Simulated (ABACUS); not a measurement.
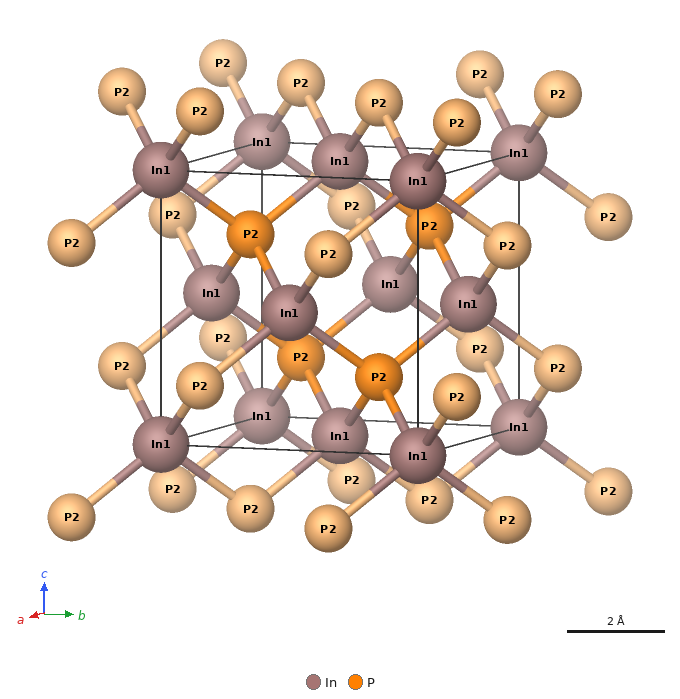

Figure 1. The structure (ball-and-stick view of the cell 4 times as large as that of the calculation, set on its symmetry axes, seen slightly off an axis; neighbours outside the cell are drawn fainter; atoms are numbered from 1 in the order of the input).

## Single-point calculation at one volume of an equation of state, with input and output: InP (part 1 of 2)

The run: single-point calculation at one volume of an equation of state of InP (F-43m, 2 atoms in the cell). Method and program: Kohn-Sham DFT of a periodic cell, MS2, SG15 ONCV 1.2 PBE, no spin polarisation (ABACUS 3.10.1).

The structure derives from an entry of the Crystallography Open Database. It belongs to a series of runs on one base structure; here: volume scaled by 0.94.

## Input
```
INPUT_PARAMETERS
suffix              InP
calculation         scf
basis_type          pw
pseudo_dir          ./
symmetry            1
dft_functional      MGGA_X_MS2+GGA_C_REGTPSS
ecutwfc             82
pseudo_rcut         10
nspin               1
nbands              13
ks_solver           dav
smearing_method     fd
smearing_sigma      0.00367493
scf_thr             1e-08
scf_nmax            100
mixing_type         broyden
mixing_beta         0.7
cal_force           1
cal_stress          1
mixing_tau          1
kpar                4
```

## File STRU
```
ATOMIC_SPECIES
In 114.8180 In_ONCV_PBE-1.2.upf
P 30.9738 P_ONCV_PBE-1.2.upf

LATTICE_CONSTANT
1.8897261246

LATTICE_VECTORS
0.0000000000 2.8706770916 2.8706770916
2.8706770916 0.0000000000 2.8706770916
2.8706770916 2.8706770916 0.0000000000

ATOMIC_POSITIONS
Direct

In
0.0
1
0.0000000000 0.0000000000 0.0000000000 1 1 1

P
0.0
1
0.7500000000 0.7500000000 0.7500000000 1 1 1
```

## File KPT
```
K_POINTS
0
Gamma
5 5 5 0 0 0
```

Run on 4 threads of AMD EPYC (Zen 3), 64 GiB of memory available, shared host.

Launch command:
```bash
OMP_NUM_THREADS=1 mpirun -np 4 abacus > log
```

## Output
```
ABACUS v3.10.1

               Atomic-orbital Based Ab-initio Computation at UStc

 ------------------------------------------------------------------------------------

 READING GENERAL INFORMATION
                           global_out_dir = OUT.InP/
                           global_in_card = INPUT
                               pseudo_dir = ./
                              orbital_dir =
                                    DSIZE = 4
                                    GSIZE = 1

 READING UNITCELL INFORMATION
                                    ntype = 2
                  lattice constant (Bohr) = 1.88973
              lattice constant (Angstrom) = 1

 READING ATOM TYPE 1
                               atom label = In
                      L=0, number of zeta = 1
                      L=1, number of zeta = 1
                      L=2, number of zeta = 1
             number of atom for this type = 1

 READING ATOM TYPE 2
                               atom label = P
                      L=0, number of zeta = 1
                      L=1, number of zeta = 1
                      L=2, number of zeta = 1
             number of atom for this type = 1

                        TOTAL ATOM NUMBER = 2
DIRECT COORDINATES
    atom                   x                   y                   z     mag                  vx                  vy                  vz
taud_In1            0.0000000000        0.0000000000        0.0000000000  0.0000        0.0000000000        0.0000000000        0.0000000000
taud_P1            0.7500000000        0.7500000000        0.7500000000  0.0000        0.0000000000        0.0000000000        0.0000000000

                          Volume (Bohr^3) = 319.286
                             Volume (A^3) = 47.3132

 Lattice vectors: (Cartesian coordinate: in unit of a_0)
                   +0            +2.87068            +2.87068
             +2.87068                  +0            +2.87068
             +2.87068            +2.87068                  +0
 Reciprocal vectors: (Cartesian coordinate: in unit of 2 pi/a_0)
            -0.174175           +0.174175           +0.174175
            +0.174175           -0.174175           +0.174175
            +0.174175           +0.174175           -0.174175
 The esolver type has been set to : ksdft_pw

                PAO radial cut off (Bohr) = 10

 Read in pseudopotential file is In_ONCV_PBE-1.2.upf
                     pseudopotential type = NC
          exchange-correlation functional = PBE
                 nonlocal core correction = 0
                        valence electrons = 13
                                     lmax = 2
                           number of zeta = 0
                     number of projectors = 6
                           L of projector = 0
                           L of projector = 0
                           L of projector = 1
                           L of projector = 1
                           L of projector = 2
                           L of projector = 2
 XC functional updated to : MGGA_X_MS2+GGA_C_REGTPSS
          exchange-correlation functional = MGGA_X_MS2+GGA_C_REGTPSS
                PAO radial cut off (Bohr) = 10

 Read in pseudopotential file is P_ONCV_PBE-1.2.upf
                     pseudopotential type = NC
          exchange-correlation functional = PBE
                 nonlocal core correction = 0
                        valence electrons = 5
                                     lmax = 1
                           number of zeta = 0
                     number of projectors = 4
                           L of projector = 0
                           L of projector = 0
                           L of projector = 1
                           L of projector = 1
 XC functional updated to : MGGA_X_MS2+GGA_C_REGTPSS
          exchange-correlation functional = MGGA_X_MS2+GGA_C_REGTPSS
     initial pseudo atomic orbital number = 0

 SETUP THE ELECTRONS NUMBER
            electron number of element In = 13
      total electron number of element In = 13
             electron number of element P = 5
       total electron number of element P = 5
            AUTOSET number of electrons:  = 18
                           occupied bands = 9
                                   NBANDS = 13
                                   NLOCAL = 18

%%%%%%%%%%%%%%%%%%%%%%%%%%%%%%%%%%%%%%%%%%%%%%%%%%%%%%%%%%%%%%%%%%%%%%%%%%%%%%%%%%%%%%%%%%%%%%%%%%%%%%%%%%
 Warning: the number of valence electrons in pseudopotential > 3 for In: [Kr] 4d10 5s2 5p1
 Pseudopotentials with additional electrons can yield (more) accurate outcomes, but may be less efficient.
 If you're confident that your chosen pseudopotential is appropriate, you can safely ignore this warning.
%%%%%%%%%%%%%%%%%%%%%%%%%%%%%%%%%%%%%%%%%%%%%%%%%%%%%%%%%%%%%%%%%%%%%%%%%%%%%%%%%%%%%%%%%%%%%%%%%%%%%%%%%%

 SETUP THE PLANE WAVE BASIS
 energy cutoff for charge/potential (unit:Ry) = 328
            fft grid for charge/potential = [ 45, 45, 45 ]
                        fft grid division = [ 1, 1, 1 ]
        big fft grid for charge/potential = [ 45, 45, 45 ]
                                     nbxx = 91125
                                     nrxx = 91125

 SETUP PLANE WAVES FOR CHARGE/POTENTIAL
                    number of plane waves = 31951
                         number of sticks = 1333

 PARALLEL PW FOR CHARGE/POTENTIAL
     PROC   COLUMNS(POT)             PW
        1           1333          31951
 --------------- sum -------------------
        1           1333          31951
                            number of |g| = 328
                                  max |g| = 29.6088
                                  min |g| = 0

----------- Double Check Mixing Parameters Begin ------------
mixing_type: broyden
mixing_beta: 0.7
mixing_gg0: 1
mixing_gg0_min: 0.1
mixing_ndim: 8
----------- Double Check Mixing Parameters End ------------

 LATTICE VECTORS: (CARTESIAN COORDINATE: IN UNIT OF A0)
                   +0            +2.87068            +2.87068
             +2.87068                  +0            +2.87068
             +2.87068            +2.87068                  +0
                       right hand lattice = 1
                                   NORM_A = 4.05975
                                   NORM_B = 4.05975
                                   NORM_C = 4.05975
                           ALPHA (DEGREE) = 60
                           BETA  (DEGREE) = 60
                           GAMMA (DEGREE) = 60

 The lattice vectors have been changed (STRU_SIMPLE.cif)

(for optimal symmetric configuration:)
                             BRAVAIS TYPE = 3
                     BRAVAIS LATTICE NAME = 03. Cubic F (face-centered)
                                    ibrav = 3
                                    IBRAV = 3
                                  BRAVAIS = FACE CENTERED CUBIC
                       LATTICE CONSTANT A = 5.74135
Original cell was already a primitive cell.
                        ROTATION MATRICES = 48
              PURE POINT GROUP OPERATIONS = 24
                   SPACE GROUP OPERATIONS = 24
                                       C2 = 3
                                       C3 = 8
                                       C4 = 0
                                       C6 = 0
                                       S1 = 6
                                       S3 = 0
                                       S4 = 6
                                       S6 = 0
                              POINT GROUP = T_d
                                       C2 = 3
                                       C3 = 8
                                       C4 = 0
                                       C6 = 0
                                       S1 = 6
                                       S3 = 0
                                       S4 = 6
                                       S6 = 0
               POINT GROUP IN SPACE GROUP = T_d

 SETUP K-POINTS
                                    nspin = 1
                   Input type of k points = Monkhorst-Pack(Gamma)
                                   nkstot = 125
                       right hand lattice = 1
(for reciprocal lattice: )
                             BRAVAIS TYPE = 2
                     BRAVAIS LATTICE NAME = 02. Cubic I (body-centered)
                                    ibrav = 2
                       right hand lattice = 1
(for k-lattice: )
                             BRAVAIS TYPE = 2
                     BRAVAIS LATTICE NAME = 02. Cubic I (body-centered)
                                    ibrav = 2
                       right hand lattice = 1
                        ROTATION MATRICES = 48
                               nkstot_ibz = 10
K-POINTS REDUCTION ACCORDING TO SYMMETRY
     IBZ    DIRECT_X    DIRECT_Y    DIRECT_Z  WEIGHT  ibz2bz
       1  0.00000000  0.00000000  0.00000000  0.0080       0
       2  0.20000000  0.20000000  0.20000000  0.0640       1
       3  0.40000000  0.40000000  0.40000000  0.0640       2
       4  0.20000000  0.20000000  0.00000000  0.0480       6
       5  0.40000000  0.40000000  0.20000000  0.1920       7
       6 -0.40000000  0.40000000  0.40000000  0.1920       8
       7  0.40000000  0.20000000  0.20000000  0.0960       9
       8  0.40000000  0.40000000  0.00000000  0.0480      12
       9 -0.20000000  0.40000000  0.40000000  0.0960      13
      10 -0.40000000  0.40000000  0.20000000  0.1920      38

                               nkstot now = 10
[... K-POINTS DIRECT COORDINATES: 10 rows ...]

           k-point number in this process = 3
       minimum distributed K point number = 2
[... stars of the k points ...]

[... K-POINTS CARTESIAN COORDINATES: 3 rows ...]

[... K-POINTS DIRECT COORDINATES: 3 rows ...]

 SETUP PLANE WAVES FOR WAVE FUNCTIONS
     energy cutoff for wavefunc (unit:Ry) = 82
              fft grid for wave functions = [ 45, 45, 45 ]
                    number of plane waves = 4573
                         number of sticks = 361

 PARALLEL PW FOR WAVE FUNCTIONS
     PROC   COLUMNS(POT)             PW
        1            361           4573
 --------------- sum -------------------
        1            361           4573

 SETUP NONLOCAL PSEUDOPOTENTIALS IN PLANE WAVE BASIS
 In non-local projectors:
 projector 1 L=0
 projector 2 L=0
 projector 3 L=1
 projector 4 L=1
 projector 5 L=2
 projector 6 L=2
 P non-local projectors:
 projector 1 L=0
 projector 2 L=0
 projector 3 L=1
 projector 4 L=1
      TOTAL NUMBER OF NONLOCAL PROJECTORS = 26

 Init Non-Local PseudoPotential table :
 Init Non-Local-Pseudopotential done.

                                     npwx = 4015

 -------------------------------------------
 SELF-CONSISTENT
 -------------------------------------------
                                 init_chg = atomic

 PW ALGORITHM --------------- ION=   1  ELEC=   1--------------------------------
 Notice: Threshold on eigenvalues was too large.
 hsover_error=0.18 > DRHO=0.136868
 Origin diag ethr = 0.01
 New diag ethr = 0.000760377

 Density error is 0.119522527977
                          Error Threshold = 0.000760376631563
```
